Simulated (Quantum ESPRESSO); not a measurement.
# CrPdO2: parallel and opposed starts, part 2 of 2

Does CrPdO2 prefer parallel or opposed moments, or none?

Quantum ESPRESSO 7.5; PBEsol; plane waves with GBRV 1.5 PBEsol potentials, no spin-orbit coupling.

So far, absolute magnetization (μB): step 2 (start 1: ferro +) 2.95.

**4. Start 3: antiferro q=(0,0,1/2) +−**

The cell is doubled to 8 atoms to hold this order.

pw.in

```
&CONTROL
  calculation = 'scf'
  prefix = 'pwscf'
  outdir = './tmp'
  pseudo_dir = './pseudo'
  disk_io = 'nowf'
/
&SYSTEM
  ibrav = 0
  nat = 8
  ntyp = 4
  ecutwfc = 40
  ecutrho = 280
  nbnd = 55
  occupations = 'smearing'
  smearing = 'fd'
  degauss = 0.00367493
  nspin = 2
  starting_magnetization(1) = 0.2143
  starting_magnetization(2) = -0.2143
  starting_magnetization(3) = 0
  starting_magnetization(4) = 0
/
&ELECTRONS
  conv_thr = 1.6d-08
  electron_maxstep = 150
  mixing_beta = 0.3
/
ATOMIC_SPECIES
Cr1    51.9961 cr_pbesol_v1.5.uspp.F.UPF
Cr2    51.9961 cr_pbesol_v1.5.uspp.F.UPF
Pd    106.4200 pd_pbesol_v1.4.uspp.F.UPF
O      15.9990 o_pbesol_v1.2.uspp.F.UPF
CELL_PARAMETERS angstrom
   1.4720562901    0.8498920953    6.0193976397
  -1.4720562901    0.8498920953    6.0193976397
   0.0000000000   -3.3995683814   12.0387952794
ATOMIC_POSITIONS crystal
Cr1     0.5000000000    0.5000000000    0.2500000000
Cr2     0.5000000000    0.5000000000    0.7500000000
Pd      0.0000000000    0.0000000000    0.0000000000
Pd      0.0000000000    0.0000000000    0.5000000000
O       0.8886740900    0.8886740900    0.4443370450
O       0.8886740900    0.8886740900    0.9443370450
O       0.1113259100    0.1113259100    0.0556629550
O       0.1113259100    0.1113259100    0.5556629550
K_POINTS automatic
8 8 4 0 0 0
```

On the command line:

```
$ OMP_NUM_THREADS=1 mpirun -n 4 pw.x -nk 4 -in pw.in > pw.out
```

What it wrote:

```text
     [... lines left out ...]
Program PWSCF v.7.5 starts
     [... lines left out ...]
     number of atoms/cell      =            8
     [... lines left out ...]
     number of electrons       =        84.00
     number of Kohn-Sham states=           55
     kinetic-energy cutoff     =      40.0000  Ry
     charge density cutoff     =     280.0000  Ry
     scf convergence threshold =      1.6E-08
     [... lines left out ...]
      4 Sym. Ops., with inversion, found ( 2 have fractional translation)
     [... lines left out ...]
     number of k points=    78  Fermi-Dirac smearing, width (Ry)=  0.0037
     [... lines left out ...]
     iteration # 26     ecut=    40.00 Ry     beta= 0.30
     [... lines left out ...]
     Magnetic moment per site  (integrated on atomic sphere of radius R)
     atom   1 (R=0.130)  charge= 10.8881  magn=  2.2180
     atom   2 (R=0.130)  charge= 10.8881  magn= -2.2180
     atom   3 (R=0.133)  charge= 11.9891  magn= -0.0000
     atom   4 (R=0.133)  charge= 11.9891  magn= -0.0000
     atom   5 (R=0.130)  charge=  5.4526  magn= -0.0083
     atom   6 (R=0.130)  charge=  5.4526  magn=  0.0083
     atom   7 (R=0.130)  charge=  5.4526  magn= -0.0083
     atom   8 (R=0.130)  charge=  5.4526  magn=  0.0083
     [... lines left out ...]
     the Fermi energy is    13.1251 ev
!    total energy              =    -877.19038717 Ry
     estimated scf accuracy    <          2.1E-09 Ry
     smearing contrib. (-TS)   =      -0.00216801 Ry
     [... lines left out ...]
     total magnetization       =    -0.00 Bohr mag/cell
     absolute magnetization    =     5.70 Bohr mag/cell
     convergence has been achieved in  26 iterations
```

It took 9.8 min on 4 MPI ranks of Arm Neoverse V2, shared host; peak memory 1.3 GiB; 39 min of CPU time.

Spin moment in the atom's sphere by atom:

| atom | spin moment in the atom's sphere (μB) |
| --- | --- |
| Cr1 | 2.22 |
| Cr2 | -2.22 |
| Pd3 | 0.00 |
| Pd4 | 0.00 |
| O5 | -0.01 |
| O6 | 0.01 |
| O7 | -0.01 |
| O8 | 0.01 |

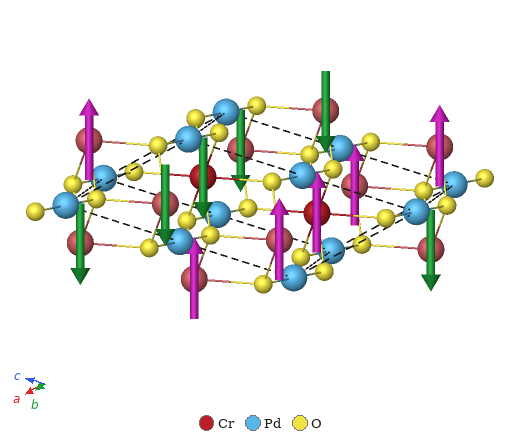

Spin moment in the atom's sphere as arrows, the longest 2.22 μB. Up and down stand for the sign. Arrows give size and sign along the axis of quantisation, drawn up and down the page. The two directions have two colours. Some periodic images of atoms are drawn too.

Numbers from this step:

| Quantity | Value |
| --- | --- |
| smearing term TS | 0.02950 eV |
| magnetization | 0 μB |
| absolute magnetization | 5.703 μB |
| final state | antiferromagnetic |

**5. Start 4: no spin polarisation**

pw.in

```
&CONTROL
  calculation = 'scf'
  prefix = 'pwscf'
  outdir = './tmp'
  pseudo_dir = './pseudo'
  disk_io = 'nowf'
/
&SYSTEM
  ibrav = 0
  nat = 4
  ntyp = 3
  ecutwfc = 40
  ecutrho = 280
  nbnd = 30
  occupations = 'smearing'
  smearing = 'fd'
  degauss = 0.00367493
/
&ELECTRONS
  conv_thr = 8d-09
  electron_maxstep = 150
  mixing_beta = 0.3
/
ATOMIC_SPECIES
Cr     51.9961 cr_pbesol_v1.5.uspp.F.UPF
Pd    106.4200 pd_pbesol_v1.4.uspp.F.UPF
O      15.9990 o_pbesol_v1.2.uspp.F.UPF
CELL_PARAMETERS angstrom
   1.4720562901    0.8498920953    6.0193976397
  -1.4720562901    0.8498920953    6.0193976397
   0.0000000000   -1.6997841907    6.0193976397
ATOMIC_POSITIONS crystal
Cr      0.5000000000    0.5000000000    0.5000000000
Pd      0.0000000000    0.0000000000    0.0000000000
O       0.8886740900    0.8886740900    0.8886740900
O       0.1113259100    0.1113259100    0.1113259100
K_POINTS automatic
8 8 8 0 0 0
```

What it wrote:

```text
     [... lines left out ...]
Program PWSCF v.7.5 starts
     [... lines left out ...]
     number of atoms/cell      =            4
     [... lines left out ...]
     number of electrons       =        42.00
     number of Kohn-Sham states=           30
     kinetic-energy cutoff     =      40.0000  Ry
     charge density cutoff     =     280.0000  Ry
     scf convergence threshold =      8.0E-09
     [... lines left out ...]
     12 Sym. Ops., with inversion, found
     [... lines left out ...]
     number of k points=    65  Fermi-Dirac smearing, width (Ry)=  0.0037
     [... lines left out ...]
     iteration # 31     ecut=    40.00 Ry     beta= 0.30
     [... lines left out ...]
     the Fermi energy is    13.4408 ev
!    total energy              =    -438.52287927 Ry
     estimated scf accuracy    <          7.0E-10 Ry
     smearing contrib. (-TS)   =      -0.00333865 Ry
     [... lines left out ...]
     convergence has been achieved in  31 iterations
```

Elapsed: 77 s, on 4 MPI ranks; peak memory 0.43 GiB; 5.2 min of CPU time.

Read from the output:

```yaml
smearing_term_ts: 0.04542 eV
final_state: non-magnetic (no spin polarisation)
```

**6. Ranking**

An order is kept where moments of 0.15 μB or more survive with the typed signs; meshes match where a doubled cell samples the same k points as the first cell.

Orders:

| start | final state | typed order kept | energy over the lowest (meV a seeded atom) | largest site moment (μB) | net moment (μB a cell of the first run) | mesh matched | CPU time (s) |
| --- | --- | --- | --- | --- | --- | --- | --- |
| ferro + | ferromagnetic | yes | 45.67 | 2.3 | 2.848 | yes | 595.4 |
| antiferro q=(0,0,1/2) +- | antiferromagnetic | yes | 0 | 2.218 | 0 | yes | 2354 |
| no spin polarisation | non-magnetic | - | 983.9 | 0 | 0 | yes | 309 |

**7. Results**

| Property | Result |
| --- | --- |
| lowest state found | antiferromagnetic (from antiferro q=(0,0,1/2) +-) |
| largest site moment | 2.22 μB |
| next state with moments | ferromagnetic, 45.7 meV a seeded atom higher |
| state without moments | 984 meV a seeded atom higher |

Forming the moments gains more than four times the spread of the orders, as local moments do. This is the lowest of 3 collinear or spinless starts, no proof of the ground state. 1 further start did not converge. A computed site moment is spin alone and hangs on the region that is counted: the program's spheres do not touch and miss the tail of the moment. Measured moments hold any orbital part as well, and belong to the order of the sample, which need not be the order of this run. No Hubbard term acts here. In such compounds local and semilocal functionals without one often delocalise the d electrons, and can shrink or lose moments and miss the size, sign and order of the couplings. The smearing term is large for its width, so states at the Fermi level are partly filled: at this level the cell is a metal or has a gap of a few widths at most.

Computed beside measured:

| quantity | measured | in the sphere |
| --- | --- | --- |
| moment (Cr) (μB) | 2.2 | 2.22 (+0.8 %) |

Measured values from arxiv:1403.2804 (2014).

How well it matches: The moment is off by +0.8 %. No cell relaxation is part of this session.

[Logs and program files are shortened in this print: banners, set-up blocks, solver, clock and traceback lines can be left out without a mark of their own.]

[Logs are printed without paths, hosts, clocks, repeated set-up lines and the standing remarks that a program may print on its own settings, such as how far it seeks lower states.]

[Hosts, paths, dates, database ids (printed as entryN), source tags and the programs' standing remarks are cut or masked in the printed files.]

[Where a cell is said to come from a database of computed structures, the database is the Materials Project.]
